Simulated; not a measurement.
# V_O (+1) in a 72-atom cell of ZnO (P6_3mc), part 2 of 2

One charge state (+1) of a vacancy in ZnO (P6_3mc), run in a cell of 72 host atoms with 1 O taken out.

Plane-wave PAW DFT, r2SCAN; relaxation and single points of a defect supercell at fixed charge in a uniform background.

So far: Set-up; Geometry, r2SCAN.

## 2. Geometry, r2SCAN (continued)

Level of this step: plane-wave PAW DFT, r2SCAN; relaxation of all atoms of a defect supercell at fixed charge in a uniform background; PAW set soft_1.

The steps of the relaxation:

```
step  energy less that of the first step (eV)  largest force component (eV/Å)
   1                                   0.0000                          1.1363
   2                                  -0.8400                          0.6997
   3                                  -1.2597                          0.2187
   4                                  -1.3521                          0.1215
   5                                  -1.3581                          0.1027
   6                                  -1.3615                          0.0140
   7                                  -1.3615                          0.0140
```

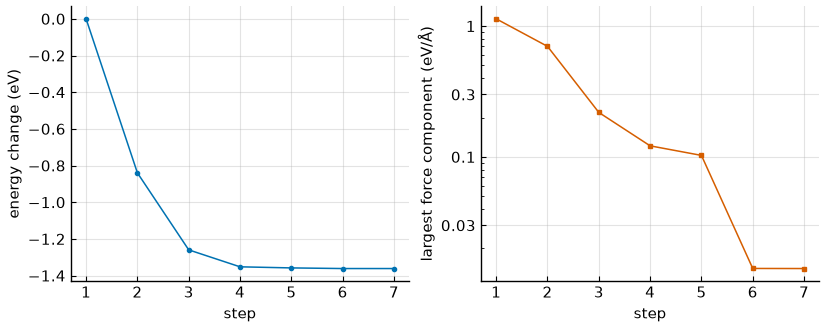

Energy and largest force along the relaxation.

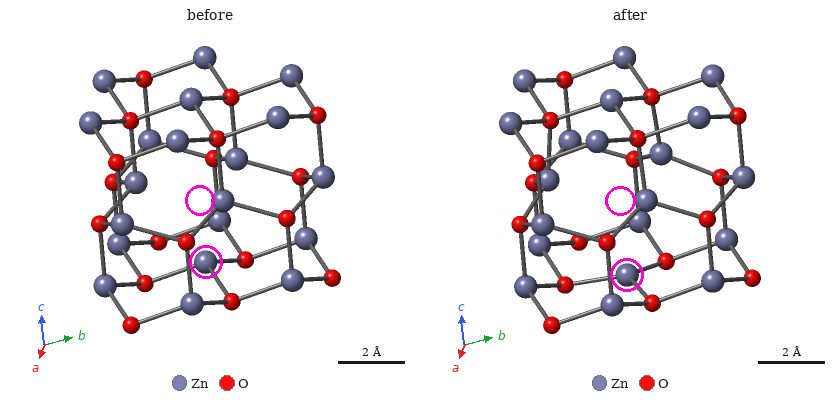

Before and after: the atoms that start within 5 Å of the centre. Zn33, which moves most, is ringed if it is among them. A ring with no atom in it marks the empty centre.

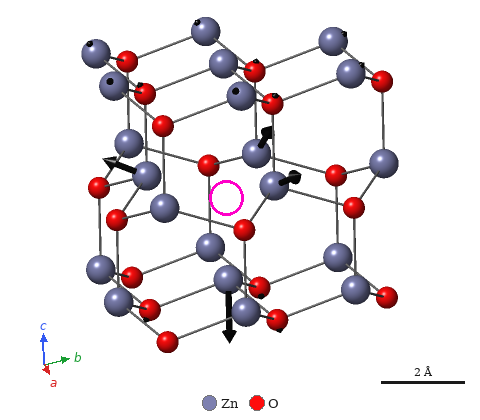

Displacements in the relaxation from the typed sites near the centre, exaggerated, the mean shift taken out; the longest in the cell stands for 0.41 Å. A ring marks the centre wherever it is empty.

The atoms that moved most (Å, from the sites as typed, ahead of the random displacement, the mean shift of all atoms taken out):

```
atom      dx      dy      dz  length
Zn33   0.000   0.000  -0.412   0.412
Zn61   0.223   0.131   0.117   0.284
Zn30  -0.002  -0.256   0.115   0.281
Zn37  -0.204   0.118   0.107   0.259
Zn34  -0.034   0.019  -0.066   0.076
Zn26  -0.003  -0.033  -0.065   0.073
Zn57   0.027   0.019  -0.064   0.072
Zn60   0.029  -0.021   0.023   0.043
```

The largest force component ends at 0.0140 eV/Å, within the tolerance of 0.02 eV/Å. The energy fell by 1.36 eV, counted from the randomly displaced start.

The atoms nearest to the centre after the run:

```
atom  distance (Å)
Zn37         2.287
Zn30         2.310
Zn61         2.310
Zn33         2.451
Zn36         3.319
 O58         3.335
 O42         3.335
 O11         3.336
 O27         3.336
 O39         3.337
 O66         3.338
 O59         3.338
 O32         3.339
 O63         3.339
  O3         3.341
 O28         3.341
```

## 3. Single point on the relaxed structure

Defect states can disperse in a cell of this size, so the energy is taken again at a 2×2×2 shifted mesh, on the relaxed structure. This run also reports how far each state near the gap is spread, and the spin density at the nuclei.

The sampling is now a 2×2×2 shifted mesh.

Input file qp1_M1.point/input.yaml:

```yaml
crystal:
  checkpoint: "../qp1_M1.relax.run"
  host: checkpoint
total_charge: 1
basis:
  ecutwfc: 500
  xc_grid: 2
hamiltonian:
  xc: r2scan
  pseudopotentials: { kind: paw, paw: { folder: soft_1 } }
kpoints:
  mp_grid: { grid: [2, 2, 2], shift: [0.5, 0.5, 0.5] }
magnetization:
  spin_polarized: true
  initial_magnetization: 1
  spin_locking: { lock_magnetization: hard }
scf:
  occupations: { method: fermi_dirac, width: 0.01 }
  max_iter: 80
output:
  forces: true
  eigenvalues: true
  charged_corrections:
    epsilon: [5.3, 5.3, 5.34]
    static_epsilon: [10.07, 10.07, 10.93]
    defect_position: [0.555556, 0.444444, 0.439946]
  eigenstates: { localisation: true }
  populations: true
  efg: {}
checkpoint:
  read: "../qp1_M1.relax.run"
  write: "../qp1_M1.point.run"
  compress: false
  write_wavefunctions: false
  write_every: 100000
```

Run with:

```sh
dft run input.yaml --threads 4 --pin off --max-ram 15073MiB --backend cpu --events-out ev --progress --plain --runs-dir out
```

Numbers of over 12 decimals in the logs are rounded to 6 here.

Output:

```text
[...]
crystal.checkpoint: the structure is that of <dir>, a `relax` run, at its step 7: its result, under r2scan at a charge of 1 e; 71 atoms read, 0 with a starting moment; crystal.structure_sha256 for this input is
[...]
Crystal: 71 atoms, lattice volume = 929.089 Å³
Basis set: ecut = 500 eV, 23607 PW (Γ), exchange–correlation on 150×150×160 points (8 copies of the dense FFT grid, shifted against one another)
Bands: 392, of which v1, the nominal top of the filled ones, is band 321 counted from 1 (320 counted from 0)
Symmetry: 1 space group operations
[...]
k-points: 4 of 8 (time reversal used)
[...]
Stability of the state it starts from, as read at its close in the collinear treatment: not read, because the mixer in use, unlike msr1, does not test its closes by its own steps (another_mixer); its run was given moments
Starting moments: Σ|m| = 1 μB on 71 of 71 sites; this step starts from the density that it was given
[...]
SCF iter  12: F=-139651.287300 eV  HF=-139651.287300 eV  |F-HF|=3.06e-9  |Δ(HF+E_count)|=   5.13e-8  Δρ=7.32e-7 (↑7.32e-7 ↓7.09e-7)  dr2=1.62e-8  dr2_τ=1.00e-10  dr2_m=1.27e-10  M=1.000 μB ∫|m|=1.051 μB  ethr=5.86e-12  ⟨swp⟩=3.2  Hψ=8132  notcnv=0
SCF 1 converged in 12 iterations: F = -139651.287300 eV  dr2 = 1.62e-8
[...]
this state was not tested for a lower state beside it, because the mixer in use, unlike msr1, does not test its closes by its own steps (another_mixer; see scf.mixing.algorithm and scf.lower_state_search)
SCF converged after 12 iterations
Magnetization: 1.0000 μB (321.0000 up, 320.0000 down)
Absolute magnetization: 1.0661 μB (∫|ρ↑−ρ↓|, with the PAW one-centre terms)
[...]
Per-site moments (μB) at R_I (Å): [(0.000522458, 0.832440), (0.000666339, 0.833841), (0.021555, 0.811094), [... 68 left out ...]
Free energy (F): -139651.287300 eV
[...]
Internal energy: -139651.287300 eV  (E = F + TS)
E sigma→0 (E₀):  -139651.287300 eV
Fermi energy:    7.187390 (↑ 7.556063, ↓ 6.356095) eV
[...]
--- Forces (eV/Å), atoms counted from 1 ---
  atom   1  Zn    -0.02477316    -0.01459411    -0.01856578
  atom   2  Zn     0.00684741    -0.00960706     0.00628692
  [... 8 atoms left out ...]
  atom  11  O      0.06301995     0.01009760     0.00374734
  [... 15 atoms left out ...]
  atom  27  O     -0.03700517     0.04415793     0.00670820
  [... 2 atoms left out ...]
  atom  30  Zn     0.00069657    -0.12915667     0.02492406
  [... 2 atoms left out ...]
  atom  33  Zn     0.00142180    -0.00090825    -0.11599198
  [... 2 atoms left out ...]
  atom  36  Zn    -0.00589952     0.00254768     0.06688814
  atom  37  Zn    -0.13232486     0.07844544     0.03924368
  [... 1 atom left out ...]
  atom  39  O      0.04191582    -0.01767209    -0.07763524
  [... 2 atoms left out ...]
  atom  42  O      0.02227646    -0.06242013     0.01055317
  [... 15 atoms left out ...]
  atom  58  O     -0.05614906     0.01355186     0.01181572
  [... 2 atoms left out ...]
  atom  61  Zn     0.10928022     0.06183028     0.02437903
  [... 10 atoms left out ...]
  max |Σ_I F_I| component: 1.74e-2 eV/Å
--- PAW observables at the nuclei: V_zz in 10²¹ V/m², potentials from the cell's mean, atoms counted from 1 ---
  [... 20 lines on atoms farther from the defect left out ...]
  atom  11  O  V_zz =    +1.098529   η = 0.8915   by run symmetry: allowed
            electrostatic potential = -622.388340 V   contact ρ = 2156.253916 e/Å³   contact ρ_s (e/Å³): all electrons +0.338431, valence +0.359025
  [... 30 lines on atoms farther from the defect left out ...]
  atom  27  O  V_zz =    +1.211282   η = 0.7650   by run symmetry: allowed
[...]
atom  30  Zn V_zz =   +13.774382   η = 0.0157   by run symmetry: allowed
[...]
atom  33  Zn V_zz =   +15.178570   η = 0.0008   by run symmetry: allowed
[...]
atom  36  Zn V_zz =    +0.900262   η = 0.0412   by run symmetry: allowed
[...]
atom  37  Zn V_zz =   +13.359770   η = 0.0195   by run symmetry: allowed
[...]
atom  39  O  V_zz =    +0.975110   η = 0.7769   by run symmetry: allowed
[...]
atom  42  O  V_zz =    +1.100087   η = 0.8869   by run symmetry: allowed
[...]
atom  58  O  V_zz =    +1.222994   η = 0.7570   by run symmetry: allowed
[...]
atom  61  Zn V_zz =   +13.800194   η = 0.0164   by run symmetry: allowed
[...]
F Makov-Payne    = n/a  (the rows are of the electrons' constant alone; dft place-levels tells what screens the charge)
[...]
--- Band table (eV; the first three rows and the last of 8) ---
[...]
[... further k-points left out ...]
--- Löwdin populations: 71 sites ---
  site symbol       q [e]    m [muB]
     0     Zn     10.5369     0.0043
     1     Zn     10.5370     0.0025
  [... 8 atoms left out ...]
    10      O      7.2883     0.0209
  [... 15 atoms left out ...]
    26      O      7.2879     0.0199
  [... 2 atoms left out ...]
    29     Zn     10.6647     0.0946
  [... 2 atoms left out ...]
    32     Zn     10.6259     0.0530
  [... 2 atoms left out ...]
    35     Zn     10.5501     0.0123
    36     Zn     10.6728     0.1042
  [... 1 atom left out ...]
    38      O      7.2868     0.0235
  [... 2 atoms left out ...]
    41      O      7.2883     0.0209
  [... 15 atoms left out ...]
    57      O      7.2879     0.0198
  [... 2 atoms left out ...]
    60     Zn     10.6643     0.0939
  [... 10 atoms left out ...]
  spilling = 0.009206 (of n_electrons = 641.000000)
```

Run time: 8 min. Hardware: 4 threads of Arm Neoverse V2, shared host; peak memory 8.8 GiB; 32 min of CPU time.

In the SCF lines HF is the Harris–Foulkes energy and dr2 the Hartree energy of the density residual, in eV; the loop may stop once dr2 is under the threshold and the program's other checks hold. Hψ counts applications of the Hamiltonian.

Under r2SCAN at a 2×2×2 shifted mesh the largest force component on this structure is 0.13 eV/Å, so it isn't at rest in these settings.

States next to the filling edge at the first k-point, on the run's own zero (eigenstates.tsv). The participation number counts the atoms that a state is spread over, of 71; bands count from 0.

```
spin  band  energy (eV)  occupation  participation  largest share on  share
down   314        5.143        1.00           45.3               O71   0.05
down   315        5.201        1.00           50.9               O15   0.05
down   316        5.214        1.00           47.4               O31   0.05
down   317        5.222        1.00           43.3               O12   0.04
down   318        5.345        1.00           51.7               O50   0.03
down   319        5.405        1.00           48.1               O23   0.04
down   320        7.660        0.00           29.6              Zn37   0.09
down   321        8.338        0.00           43.0              Zn61   0.07
down   322        8.772        0.00           55.8              Zn37   0.04
down   323        8.884        0.00           53.0              Zn33   0.05
down   324        9.449        0.00           55.5              Zn18   0.04
  up   315        5.186        1.00           50.5               O15   0.05
  up   316        5.202        1.00           46.6               O31   0.05
  up   317        5.210        1.00           43.0               O12   0.04
  up   318        5.332        1.00           51.4               O50   0.03
  up   319        5.393        1.00           47.3               O23   0.04
  up   320        7.175        1.00           14.9              Zn37   0.14
  up   321        8.165        0.00           60.0              Zn61   0.05
  up   322        8.732        0.00           54.4              Zn37   0.05
  up   323        8.825        0.00           51.9              Zn33   0.05
  up   324        9.382        0.00           56.4              Zn18   0.04
  up   325        9.665        0.00           53.7              Zn37   0.05
```

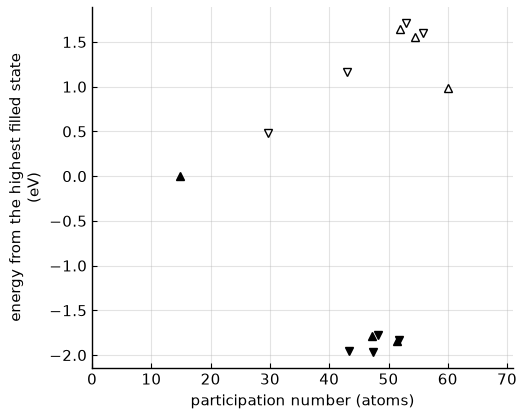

States next to the filling edge at the first k-point: energy against spread. Filled marks are occupied, open marks empty; triangles up and down are the spins.

Under r2SCAN at the first k-point of a 2×2×2 shifted mesh, the highest filled state is spin up, spread over 15 of 71 atoms, and the lowest empty one, 0.48 eV above it, is spin down, spread over 30 of 71 atoms.

Löwdin populations of the atoms near the centre, and their excess over far atoms of the same element, which can also hold differences between inequivalent host sites (the log counts sites from 0):

```
atom  distance from the centre (Å)  electrons  excess
Zn37                          2.29     10.673   0.133
Zn30                          2.31     10.665   0.125
Zn61                          2.31     10.664   0.124
Zn33                          2.45     10.626   0.086
Zn36                          3.32     10.550   0.010
 O58                          3.33      7.288  -0.005
 O42                          3.33      7.288  -0.005
 O11                          3.34      7.288  -0.005
```

The atoms' spheres hold 0.42 of the 1 μB, none over 0.03 μB.

Isotropic hyperfine couplings from the contact spin densities (Fermi contact term with core polarisation, no dipolar part), the largest:

```
atom  isotope  distance from the centre (Å)  contact spin density (e/Å³)  A (MHz)
Zn37     67Zn                          2.29                         2.13     88.5
Zn30     67Zn                          2.31                         1.81     75.0
Zn61     67Zn                          2.31                         1.79     74.2
 O39      17O                          3.34                        0.378    -34.0
 O32      17O                          3.34                        0.358    -32.2
 O63      17O                          3.34                        0.357    -32.0
 O11      17O                          3.34                        0.338    -30.4
 O42      17O                          3.33                        0.338    -30.4
 O27      17O                          3.34                        0.324    -29.1
 O58      17O                          3.33                        0.323    -29.0
```

From the caveats of place-levels on the r2SCAN run of this state at a 2×2×2 shifted mesh, each cut to its opening words:

- charge +1 (1 μB): it parts from the run at its places by a charge that spreads by about 2.3 Å along one vector (1.5 Å or more is wide), by its potential at epsilon [5.3, 5.3, [...]
- charge +1 (1 μB): its displacements don't fall off away from the defect: farther atoms stand 0.013 Å off the host's places
- charge +1 (1 μB): flagged: stability check not made

## 4. Results

| Property | Result |
| --- | --- |
| charge | +1 |
| total moment | 1.00 μB, locked in the input |
| energy gained in the first finished relaxation of this state as set up | 1.36 eV, from the randomly displaced start |
| largest displacement from the ideal sites | 0.41 Å |
| atoms nearest to the centre | Zn 2.29, Zn 2.31, Zn 2.31, Zn 2.45, Zn 3.32, O 3.33, O 3.33, O 3.34, O 3.34, O 3.34, O 3.34, O 3.34, O 3.34, O 3.34 Å |
| highest filled state at the first k-point | spin up, spread over 15 of 71 atoms |
| lowest empty state at the first k-point | 0.48 eV above it, spin down, spread over 30 of 71 atoms |

What this shows: At charge +1 the cell relaxes by 1.36 eV from its start (a figure that depends in part on that start) in its first finished relaxation; after the last one (r2SCAN) atoms stand up to 0.41 Å from the ideal sites; at the first k-point the highest filled state is spread over 15 of 71 atoms and the lowest empty one lies 0.48 eV above it. place-levels (r2SCAN) holds charge +1 at 1 μB, and puts (+2/+1) at 1.54 eV (no change of the lowest state) and (+1/0) at 1.39 eV (no change of the lowest state) above the valence top, with a gap of 1.10 eV. The energy fell by 1.361 eV from the randomly displaced start; against the sites as typed, Zn33 ends farthest off, by 0.41 Å, once the mean shift is taken out. Against a neutral run at the same places, place-levels reads the difference in charge as wide (2.29 Å where it is widest against the cell, wide from 1.50 Å); the carrier so read can be that of either run. Under r2SCAN the spin or a carrier reads as spread out; as far as it is, those hyperfine couplings shrink as the cell grows and aren't those of a centre alone. Keep in mind: r2SCAN makes the gap too small and tends to spread out bound carriers; force components of up to 0.13 eV/Å remain in a run at the final settings.

[Logs are printed without paths, hosts, clocks, repeated set-up lines and the standing remarks that a program may print on its own settings, such as how far it seeks lower states.]

[Hosts, paths, dates, database ids (printed as entryN), source tags and the programs' standing remarks are cut or masked in the printed files.]

[A defect's name tells the site on which it was built; relaxed atoms can leave that site.]

[For some hosts the program warned that the k-mesh of the response run may be too coarse for force constants and the static dielectric constant; such warnings are not shown here.]
